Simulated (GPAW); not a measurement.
**Core-hole calculation of the Cl K edge in CdCl2 (R-3m)**

What does one-electron theory with a core hole give for the Cl K edge of CdCl2 (R-3m)?

Method: X-ray absorption from dipole matrix elements to empty bands, plane-wave PAW LDA, in GPAW 26.7.0.

The database entry behind the starting cell has ideal inner coordinates that were not refined, so it need not match the best structure at ambient conditions.

## Step 1: Set-up

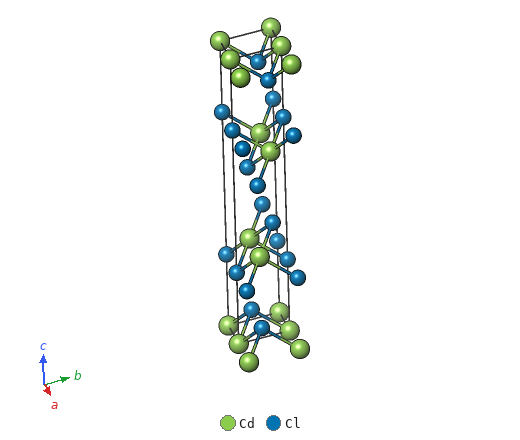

The starting structure, seen slightly off an axis (cadmium green, chlorine blue). 2×1×1 cells are drawn. This picture shows the conventional cell, with its axes. Bonds to atoms that aren't drawn are left out. Some periodic images of atoms are drawn too.

As a file:

```cif
data_structure
_symmetry_space_group_name_H-M 'R-3m:H'
_symmetry_Int_Tables_number 166
_cell_length_a 3.8500
_cell_length_b 3.8500
_cell_length_c 17.4600
_cell_angle_alpha 90.000
_cell_angle_beta 90.000
_cell_angle_gamma 120.000
_cell_volume 224.13
loop_
_atom_site_label
_atom_site_type_symbol
_atom_site_symmetry_multiplicity
_atom_site_Wyckoff_symbol
_atom_site_fract_x
_atom_site_fract_y
_atom_site_fract_z
_atom_site_occupancy
Cd1 Cd 3 a 0.00000 0.00000 0.00000 1
Cl1 Cl 6 c 0.00000 0.00000 0.75000 1
```

## Step 2: Ground state of the crystal

The ground state comes first: it tells whether the system has a gap, which decides how the excited electron is treated.

scf.py

```python
import numpy as np
from ase import Atoms
from ase.parallel import parprint, paropen
from gpaw import GPAW, PW, FermiDirac, Mixer, MixerDif, setup_paths
from gpaw.test import gen
setup_paths.insert(0, '.')
gen('Cl', name='nch1s', xcname='LDA', corehole=(1, 0, 0), write_xml=True)
from gpaw.mpi import world
world.barrier()

atoms = Atoms('CdCl2',
    cell=[[1.925, 1.11139927, 5.82],
     [-1.925, 1.11139927, 5.82],
     [0, -2.22279854, 5.82]],
    scaled_positions=[[0, 0, 0],
     [0.75, 0.75, 0.75],
     [0.25, 0.25, 0.25]],
    pbc=True)
atoms.calc = calc = GPAW(legacy_gpaw=True, mode=PW(430, force_complex_dtype=True), xc='LDA', setups={1: 'nch1s'},
    kpts={'size': (8, 8, 8), 'gamma': True}, occupations=FermiDirac(0.05),
    charge=0, mixer=Mixer(0.1, 5, 50), maxiter=150,
    convergence={'density': 0.0001, 'eigenstates': 1e-6}, txt='scf.txt')
energy = atoms.get_potential_energy() + calc.get_reference_energy()
ef = calc.get_fermi_level()
out = dict(energy=energy, fermi=ef, forces=atoms.get_forces().tolist())
parprint(f'all-electron energy {energy:.4f} eV, Fermi level {ef:.4f} eV')
ev = np.array([[calc.get_eigenvalues(k, s) for k in range(len(calc.get_ibz_k_points()))] for s in range(calc.get_number_of_spins())])
out['homo'], out['lumo'], out['counts'] = ev[ev < ef].max(), ev[ev > ef].min(), sorted(set((ev < ef).sum((0, 2)).tolist()))
out['filled'] = (ev[:, 0] < ef).sum(1).tolist()
import json
with paropen('out.json', 'w') as f:
    json.dump(out, f)
```

Launch:

```
$ OMP_NUM_THREADS=1 mpirun -n 4 gpaw python scf.py
```

Numbers of over 12 decimals in the logs are rounded to 6 here.

Log:

```text
Input parameters:
  convergence: {density: 0.0001,
                eigenstates: 1e-06}
  kpts: {gamma: True,
         size: (8, 8, 8)}
  maxiter: 150
  mixer: {backend: pulay,
          beta: 0.1,
          method: separate,
          nmaxold: 5,
          weight: 50}
  mode: {ecut: 430.0,
         force_complex_dtype: True,
         name: pw}
  occupations: {fixmagmom: False,
                name: fermi-dirac,
                width: 0.05}
  setups: {1: nch1s}

Initialize ...

[... PAW data sets ...]

Reference energy: -177074.225922  # eV

Spin-paired calculation

[... convergence settings ...]
Symmetries present (total): 2
  [... symmetry matrices ...]

512 k-points: 8 x 8 x 8 Monkhorst-Pack grid + [1/16,1/16,1/16]
150 k-points in the irreducible part of the Brillouin zone
       k-points in crystal coordinates                weights
   0:     0.00000000    0.00000000    0.00000000          1/512
   1:     0.00000000    0.00000000    0.12500000          2/512
   2:     0.00000000    0.00000000    0.25000000          2/512
   3:     0.00000000    0.00000000    0.37500000          2/512
   4:     0.00000000    0.00000000    0.50000000          1/512
   5:     0.12500000   -0.12500000    0.00000000          2/512
   6:     0.12500000   -0.12500000    0.12500000          4/512
   7:     0.12500000   -0.12500000    0.25000000          4/512
   8:     0.12500000   -0.12500000    0.37500000          4/512
   9:     0.12500000   -0.12500000    0.50000000          2/512
          ...
 149:     0.50000000    0.50000000    0.50000000          1/512

Wave functions: Plane wave expansion
  Cutoff energy: 430.000 eV
  Number of coefficients (min, max): 1490, 1540
  Pulay-stress correction: 0.000000 eV/Ang^3 (de/decut=0.000000)
  Using FFTW library
  Wavefunction extrapolation:
    Improved wavefunction reuse through dual PAW basis

Occupation numbers: Fermi-Dirac:
  width: 0.0500  # eV

Eigensolver
   Davidson(niter=2)

Densities:
  Coarse grid: 30*30*30 grid
  Fine grid: 60*60*60 grid
  Total Charge: 0.000000

Density mixing:
  Method: separate
  Backend: pulay
  Linear mixing parameter: 0.1
  old densities: 5
  Width of damping distribution: 1.1
  Damping of long wavelength oscillations: 50

[... Hamiltonian set-up ...]
Number of atoms: 3
Number of atomic orbitals: 17
Number of bands in calculation: 17
Number of valence electrons: 26
Bands to converge: occupied

... initialized

Initializing position-dependent things.

Density initialized from atomic densities
Creating initial wave functions:
  17 bands from LCAO basis set

       Cl

       Cl

       Cd

Atomic positions and initial magnetic moments

Positions:
   0 Cd     0.000000    0.000000    0.000000    ( 0.0000,  0.0000,  0.0000)
   1 Cl     0.000000    0.000000   13.095000    ( 0.0000,  0.0000,  0.0000)
   2 Cl     0.000000    0.000000    4.365000    ( 0.0000,  0.0000,  0.0000)

Unit cell:
           periodic     x           y           z      points  spacing
  1. axis:    yes    1.925000    1.111399    5.820000    30     0.1092
  2. axis:    yes   -1.925000    1.111399    5.820000    30     0.1092
  3. axis:    yes    0.000000   -2.222799    5.820000    30     0.1092

  Lengths:   6.230027   6.230027   6.230027
  Angles:   35.996439  35.996439  35.996439

Effective grid spacing dv^(1/3) = 0.1404

iter:   1    -9.861386
iter:   2    -9.625247   -1.58  -1.22
iter:   3    -9.315380   -1.35  -1.31
iter:   4    -9.298956   -2.78  -1.62
iter:   5    -9.288782   -2.36  -1.75
iter:   6    -9.286018c  -4.09  -2.29
iter:   7    -9.297072c  -3.24  -2.32
iter:   8    -9.280052   -2.64  -2.10
iter:   9    -9.280185   -4.09  -3.01
iter:  10    -9.280133c  -4.54  -3.20
iter:  11    -9.280131c  -5.85  -3.71
iter:  12    -9.280130c  -7.13c -3.77
iter:  13    -9.280130c  -6.57c -3.81
iter:  14    -9.280130c  -7.86c -4.30c

Converged after 14 iterations.

Dipole moment: (-0.000000, 0.000000, -0.000000) |e|*Ang

Energy contributions relative to reference atoms: (reference = -177074.225922)

Kinetic:        +16.573278
Potential:      -15.271034
External:        +0.000000
XC:             -10.643356
Entropy (-ST):   -0.000000
Local:           +0.060980
SIC:             +0.000000
--------------------------
Free energy:     -9.280130
Extrapolated:    -9.280130

Showing only first 2 kpts
 Kpt  Band  Eigenvalues  Occupancy
  0    11      0.93831    2.00000
  0    12      0.93936    2.00000
  0    13      4.23470    0.00000
  0    14      6.96312    0.00000

  1    11      0.89926    2.00000
  1    12      0.99331    2.00000
  1    13      4.78624    0.00000
  1    14      7.47662    0.00000

Fermi level: 2.52820

Gap: 3.071 eV
Transition (v -> c):
  (s=0, k=145, n=12, [0.50, 0.50, 0.00]) -> (s=0, k=0, n=13, [0.00, 0.00, 0.00])
Direct/indirect transitions are different
Direct gap: 3.295 eV
Transition at: (s=0, k=0, n=12, [0.00, 0.00, 0.00])

Forces in eV/Ang:
  0 Cd    0.00000   -0.00000    0.00000
  1 Cl    0.00000   -0.00000   -0.48851
  2 Cl    0.00000    0.00000    0.48851
Scalar-relativistic atomic LDA calculation for Cl (Chlorine, Z=17)
Core hole in 1s state (1s occupation: 2.0)
450 radial gridpoints.
|------------------------------------------------|
|------------------------------------------------|
[... the atom generator's iteration count ...]

Energy contributions:
-------------------------
Kinetic:     +461.711596
XC:           -26.712365
Potential:   -895.068763
-------------------------
Total:       -460.069532

state      eigenvalue         ekin         rmax
-----------------------------------------------
1s^2.0 :  -100.742161   137.761138        0.060
2s^2.0 :    -9.249220    21.499282        0.363
2p^6.0 :    -7.042117    20.643037        0.301
3s^2.0 :    -0.760282     3.449200        1.278
3p^5.0 :    -0.319739     2.486826        1.424
-----------------------------------------------
(units: Bohr and Hartree)

Generating PAW setup
Kinetic energy of the core from tauc = 443.785911
Cutoffs:
rc(s)=1.500
rc(p)=1.500
rc(d)=1.500
rc(vbar)=1.350
rc(comp)=1.500
rc(nct)=1.500

Kinetic energy of the core states: 442.379064
Charge: 0.0
Core electrons: 10.0
Valence electrons: 7.0
Pseudo-core charge: 0.174518
Shape function alpha=4.444
Pseudo-electron charge 7.502891
state    eigenvalue         norm
--------------------------------
3s(2) :    -0.760282     1.143215
*s    :     0.239718
3p(5) :    -0.319739     1.008389
*p    :     0.680261
*d    :     0.000000
--------------------------------

Diagonalizing with gridspacing h=0.050

state   all-electron     PAW
-------------------------------
3s:      -0.760282    -0.760987
3p:      -0.319739    -0.320416
*d:                    0.046341
*f:                    0.076040
-------------------------------
all-electron energy -177083.5061 eV, Fermi level 2.5282 eV
```

It took 25 s on 4 MPI ranks of Intel Xeon Platinum 8488C (Sapphire Rapids), shared host; peak memory 0.22 GiB; 98 s of CPU time.

The mesh shows a gap of 3.07 eV, so the hole is first treated in a charged cell, without the excited electron.

## Step 3: Spectrum without a core hole, Cl atom 2

Without a hole the spectrum is the empty density of states of the right symmetry on the absorber, weighted by matrix elements. It needs only the small cell and serves as the baseline. The data set with a hole of occupation 0 only carries the core orbital.

The absorber has 3 Cd at 2.66 Å (pyramidal, site symmetry 3m).

xas.py

```python
import numpy as np
from ase import Atoms
from ase.parallel import parprint, paropen
from gpaw import GPAW, PW, FermiDirac, Mixer, MixerDif, setup_paths
from gpaw.test import gen
setup_paths.insert(0, '.')
gen('Cl', name='nch1s', xcname='LDA', corehole=(1, 0, 0), write_xml=True)
from gpaw.mpi import world
world.barrier()

atoms = Atoms('CdCl2',
    cell=[[1.925, 1.11139927, 5.82],
     [-1.925, 1.11139927, 5.82],
     [0, -2.22279854, 5.82]],
    scaled_positions=[[0, 0, 0],
     [0.75, 0.75, 0.75],
     [0.25, 0.25, 0.25]],
    pbc=True)
atoms.calc = calc = GPAW(legacy_gpaw=True, mode=PW(430, force_complex_dtype=True), xc='LDA', setups={1: 'nch1s'},
    kpts={'size': (8, 8, 8), 'gamma': True}, occupations=FermiDirac(0.02),
    charge=0, mixer=Mixer(0.1, 5, 50), maxiter=150,
    convergence={'density': 0.0001, 'eigenstates': 1e-6}, txt='scf.txt')
energy = atoms.get_potential_energy() + calc.get_reference_energy()
ef = calc.get_fermi_level()
out = dict(energy=energy, fermi=ef, forces=atoms.get_forces().tolist())
parprint(f'all-electron energy {energy:.4f} eV, Fermi level {ef:.4f} eV')
ev = np.array([[calc.get_eigenvalues(k, s) for k in range(len(calc.get_ibz_k_points()))] for s in range(calc.get_number_of_spins())])
out['homo'], out['lumo'], out['counts'] = ev[ev < ef].max(), ev[ev > ef].min(), sorted(set((ev < ef).sum((0, 2)).tolist()))
out['filled'] = (ev[:, 0] < ef).sum(1).tolist()

from ase.units import Ha
from gpaw.xas import dipole_matrix_elements
nb = int(calc.get_number_of_electrons() / 2) + 48
top, nb = nb, nb + 8 + nb // 12
nscf = calc.fixed_density(kpts={'size': (6, 6, 6), 'gamma': True}, nbands=nb,
    convergence={'bands': top, 'eigenstates': 5e-3}, maxiter=60, txt='nscf.txt')
cell = atoms.cell.array
ops = [cell.T @ U.T @ np.linalg.inv(cell.T) for U in nscf.wfs.kd.symmetry.op_scc]
filled = [13]  # bands filled in the ground state, by spin
E = np.arange(-25, 34, 0.1)
fwhm = np.interp(E, [4, 25], [0.9, 3.5])
Y, X, zero, highest = 0, 0, 1e9, 1e9
for spin in range(nscf.get_number_of_spins()):
    wfs = nscf.wfs
    mine = wfs.bd.get_slice()  # this rank's bands
    A = dipole_matrix_elements(wfs.setups[1])
    eps = np.zeros((wfs.kd.nibzkpts, nb))
    d = np.zeros((3, A.shape[1], wfs.kd.nibzkpts, nb), complex)
    for kpt in wfs.kpt_u:
        if kpt.s == spin and 1 in kpt.P_ani:
            eps[kpt.k, mine] = kpt.eps_n * Ha
            d[:, :, kpt.k, mine] = (kpt.weight * wfs.nspins / 2) ** 0.5 * np.inner(A, kpt.P_ani[1])
    world.sum(eps)
    world.sum(d)
    T = np.einsum('amkn,bmkn->abkn', d, d.conj()).real
    T = sum(np.einsum('ai,ijkn,bj->abkn', R, T, R) for R in ops) / len(ops)
    empty = np.ones_like(eps, bool) & (np.arange(nb) >= filled[spin])
    zero, highest = min(zero, eps[empty].min()), min(highest, eps[:, top - 1].min())
    lines = [(eps, T, empty)] if spin == 0 else lines + [(eps, T, empty)]
for eps, T, empty in lines:
    f = np.einsum('aakn->akn', T).reshape(3, -1)
    x = eps.ravel() - zero
    w = np.interp(x, E, fwhm) / 2.35482
    g = np.exp(-0.5 * ((E[:, None] - x) / w) ** 2) / (w * (2 * np.pi) ** 0.5)
    Y = Y + (f * empty.ravel()) @ g.T
    X = X + (f * ~empty.ravel()) @ g.T
out.update(E=E.round(2).tolist(), xas=Y.tolist(), xes=X.tolist(), zero=zero, valid=highest - zero, nk=len(eps), nb=nb)
for i in range(0, len(E), 10):
    parprint(f'{E[i]:7.2f}', *(f'{v:10.3e}' for v in Y[:, i]))
import json
with paropen('out.json', 'w') as f:
    json.dump(out, f)
```

Launch:

```
$ OMP_NUM_THREADS=1 mpirun -n 4 gpaw python xas.py
```

Log:

```text
Input parameters:
  convergence: {density: 0.0001,
                eigenstates: 1e-06}
  kpts: {gamma: True,
         size: (8, 8, 8)}
  maxiter: 150
  mixer: {backend: pulay,
          beta: 0.1,
          method: separate,
          nmaxold: 5,
          weight: 50}
  mode: {ecut: 430.0,
         force_complex_dtype: True,
         name: pw}
  occupations: {fixmagmom: False,
                name: fermi-dirac,
[...]
*p    :     0.680261
*d    :     0.000000
--------------------------------

Diagonalizing with gridspacing h=0.050

state   all-electron     PAW
-------------------------------
3s:      -0.760282    -0.760987
3p:      -0.319739    -0.320416
*d:                    0.046341
*f:                    0.076040
-------------------------------
all-electron energy -177083.5061 eV, Fermi level 2.5282 eV
[...]
32.00  2.230e-06  2.230e-06  2.625e-06
  33.00  2.180e-06  2.180e-06  2.489e-06
[key lines of the parts left out:]
Converged after 14 iterations.
Dipole moment: (0.000000, 0.000000, -0.000000) |e|*Ang
Free energy:     -9.280130
Fermi level: 2.52820
```

The job ended after 44 s (4 MPI ranks; peak memory 0.32 GiB; 2.9 min of CPU time).

The Cl K spectrum, Cl atom 2, no core hole (energy from the lowest empty level; intensity scaled to a mean of 1 over the first 20 eV; polarised curves are means over the symmetry-equivalent atoms):

```
E (eV)  isotropic  ε ⊥ c  ε ∥ c
  -2.0       0.00   0.00   0.00
  -0.5       0.01   0.00   0.01
   1.0       1.30   1.27   1.35
   2.5       0.26   0.32   0.12
   4.0       0.76   0.63   1.01
   5.5       1.60   1.96   0.89
   7.0       2.04   2.04   2.05
   8.5       0.90   0.70   1.30
  10.0       0.55   0.48   0.67
  11.5       0.61   0.55   0.74
  13.0       0.58   0.59   0.57
  14.5       0.70   0.74   0.61
  16.0       1.08   1.18   0.89
  17.5       1.24   1.25   1.23
  19.0       1.05   0.99   1.17
  20.5       0.95   0.94   0.96
  22.0       0.96   0.95   0.98
  23.5       0.88   0.84   0.97
  25.0       0.89   0.89   0.88
  26.5       1.03   1.10   0.90
  28.0       1.16   1.25   0.97
  29.5       1.20   1.26   1.08
  31.0       1.16   1.12   1.22
```

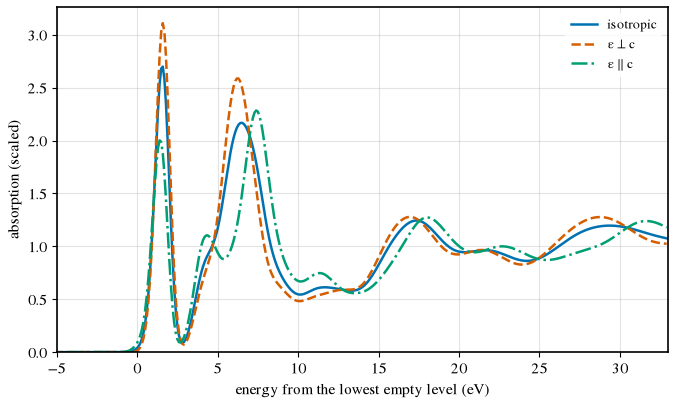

The Cl K edge, Cl atom 2, no core hole: main maxima at 1.6, 6.5 and 17.4 eV.

Main maxima below 24 eV (height): 1.6 eV (2.70), 6.5 eV (2.17) and 17.4 eV (1.24). A K edge sees empty p states on the absorber.

The same matrix elements for filled bands give the Cl K emission of Cl atom 2 (ground-state approximation; energy from the lowest empty level, largest value 1):

| E (eV) | emission |
| --- | --- |
| -24.0 | 0.00 |
| -22.5 | 0.00 |
| -21.0 | 0.00 |
| -19.5 | 0.00 |
| -18.0 | 0.00 |
| -16.5 | 0.00 |
| -15.0 | 0.00 |
| -13.5 | 0.00 |
| -12.0 | 0.00 |
| -10.5 | 0.00 |
| -9.0 | 0.04 |
| -7.5 | 0.01 |
| -6.0 | 0.31 |
| -4.5 | 0.74 |
| -3.0 | 0.58 |
| -1.5 | 0.00 |
| 0.0 | 0.00 |
| 1.5 | 0.00 |
| 3.0 | 0.00 |

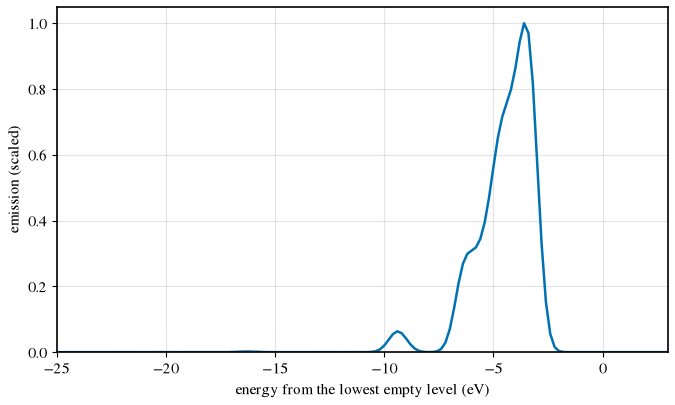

X-ray emission from the filled bands.

Emission maxima: -9.4 eV (0.06) and -3.6 eV (1.00).

## Step 4: Reference energy of the supercell

The photon energy needs a difference of total energies, so the cell and mesh of the coming hole run are first run without a hole.

Changes to scf.py since step 2:

```diff
@@ -10,12 +10,18 @@
 
-atoms = Atoms('CdCl2',
-    cell=[[1.925, 1.11139927, 5.82],
-     [-1.925, 1.11139927, 5.82],
-     [0, -2.22279854, 5.82]],
+atoms = Atoms('Cd3Cl6',
+    cell=[[0, 2.22279854, -5.82],
+     [5.775, 3.3341978, 0],
+     [5.775, -3.3341978, 0]],
     scaled_positions=[[0, 0, 0],
-     [0.75, 0.75, 0.75],
-     [0.25, 0.25, 0.25]],
+     [0, 0.33333333, 0.33333333],
+     [0, 0.66666667, 0.66666667],
+     [0.75, 0.75, 0.25],
+     [0.75, 0.08333333, 0.58333333],
+     [0.75, 0.41666667, 0.91666667],
+     [0.25, 0.25, 0.75],
+     [0.25, 0.58333333, 0.08333333],
+     [0.25, 0.91666667, 0.41666667]],
     pbc=True)
-atoms.calc = calc = GPAW(legacy_gpaw=True, mode=PW(430, force_complex_dtype=True), xc='LDA', setups={1: 'nch1s'},
-    kpts={'size': (8, 8, 8), 'gamma': True}, occupations=FermiDirac(0.05),
+atoms.calc = calc = GPAW(legacy_gpaw=True, mode=PW(430, force_complex_dtype=True), xc='LDA', setups={3: 'nch1s'},
+    kpts={'size': (3, 3, 3), 'gamma': True}, occupations=FermiDirac(0.02),
     charge=0, mixer=Mixer(0.1, 5, 50), maxiter=150,
```

Launch:

```
$ OMP_NUM_THREADS=1 mpirun -n 4 gpaw python scf.py
```

Log:

```text
Input parameters:
  convergence: {density: 0.0001,
                eigenstates: 1e-06}
  kpts: {gamma: True,
         size: (3, 3, 3)}
  maxiter: 150
  mixer: {backend: pulay,
          beta: 0.1,
          method: separate,
          nmaxold: 5,
          weight: 50}
  mode: {ecut: 430.0,
         force_complex_dtype: True,
         name: pw}
  occupations: {fixmagmom: False,
                name: fermi-dirac,
[...]
3s(2) :    -0.760282     1.143215
*s    :     0.239718
3p(5) :    -0.319739     1.008389
*p    :     0.680261
*d    :     0.000000
--------------------------------

Diagonalizing with gridspacing h=0.050

state   all-electron     PAW
-------------------------------
3s:      -0.760282    -0.760987
3p:      -0.319739    -0.320416
*d:                    0.046341
*f:                    0.076040
-------------------------------
all-electron energy -531250.5176 eV, Fermi level 2.5144 eV
[key lines of the parts left out:]
Converged after 14 iterations.
Dipole moment: (-0.000000, -0.000000, 0.000000) |e|*Ang
Free energy:    -27.839805
Fermi level: 2.51443
```

Run time: 12 s. Hardware: 4 MPI ranks; peak memory 0.21 GiB; 47 s of CPU time.

Reference energy: -531250.518 eV with the cores included.

(Continued in part 2 of 3.)

[Banner, clock and machine lines of the logs are left out without a mark of their own.]

[Logs are printed without paths, hosts, clocks, repeated set-up lines and the standing remarks that a program may print on its own settings, such as how far it seeks lower states.]

[Hosts, paths, dates, database ids (printed as entryN), source tags and the programs' standing remarks are cut or masked in the printed files.]

[Lists of maxima count a maximum above −3 eV only where it reaches 4 % of the highest in the window and stands out from its surroundings by 2 % of it (1.5 % where it reaches 55 %); shoulders and weaker maxima are passed over, and of the rest the first, up to two pre-edge ones and the few strongest are named.]
